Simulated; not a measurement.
# CoSi2: the cost of one run

Program: an electronic-structure code. Level of theory: DFT PBE, scalar-relativistic, plane waves, PAW. These are calculated values, not measurements.

7 further runs of the same task are left out: 1 for a known fault of the program, 1 that didn't finish, 5 set aside as unsound or not needed.

## 1. Starting point

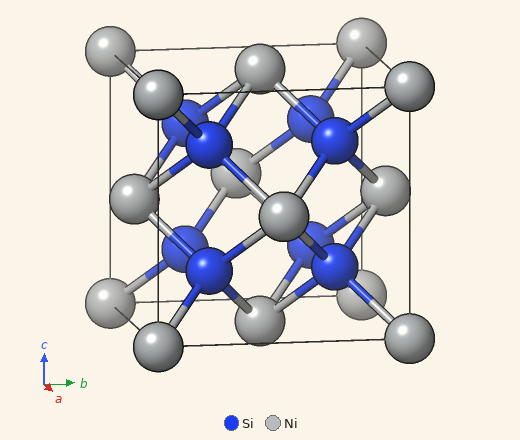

Start, viewed slightly off an axis; silicon blue, nickel light grey. Atoms on the faces are drawn again on the opposite ones. The cell drawn here is the conventional one.

Coordinates:

```cif
data_structure
_symmetry_space_group_name_H-M 'P 1'
_symmetry_Int_Tables_number 1
_cell_length_a 3.8515
_cell_length_b 3.8515
_cell_length_c 3.8515
_cell_angle_alpha 60.000
_cell_angle_beta 60.000
_cell_angle_gamma 60.000
_cell_volume 40.40
loop_
_atom_site_label
_atom_site_type_symbol
_atom_site_fract_x
_atom_site_fract_y
_atom_site_fract_z
_atom_site_occupancy
Si1 Si 0.25000 0.25000 0.25000 1
Si2 Si 0.75000 0.75000 0.75000 1
Ni1 Ni 0.00000 0.00000 0.00000 1
```

It goes back to an entry of the Materials Project, which need not be the stable form.

This cell was relaxed beforehand with the same method: volume 13.47 Å³/atom, gap on the mesh none (metal).

## 2. The substitution Ni → Co

The start of CoSi2: fractional positions of relaxed Si2Ni, cell scaled by 1.004, a guess from tabulated radii. Atoms that may carry a moment start with parallel spins.

## 3. A first look at the start (CoSi2)

Input file input.yaml:

```yaml
crystal:
  lattice:
    - [0.0, 2.7337397361, 2.7337397361]
    - [2.7337397361, 0.0, 2.7337397361]
    - [2.7337397361, 2.7337397361, 0.0]
  atoms:
    - { symbol: Si, position: [0.25, 0.25, 0.25] }
    - { symbol: Si, position: [0.75, 0.75, 0.75] }
    - { symbol: Co, position: [0.0, 0.0, 0.0], spin: 3.0 }
basis:
  ecutwfc: 420
kpoints:
  mp_grid: { grid: [6, 6, 6] }
hamiltonian:
  xc: pbe
scf:
  occupations: { method: gaussian, width: 0.1 }
  lower_state_search: "off"
output:
  forces: true
  stress: true
  eigenvalues: true
  populations: true
magnetization:
  spin_polarized: true
```

Run with:

```bash
> dft run input.yaml --threads 1 --pin off --max-ram 2560MiB --backend cpu --events-out ev --progress --plain --runs-dir out
```

What time and memory should one allow on 1 thread of Intel Xeon Platinum 8488C (Sapphire Rapids), shared host?

About 2 s, with a peak of 0.36 GiB.
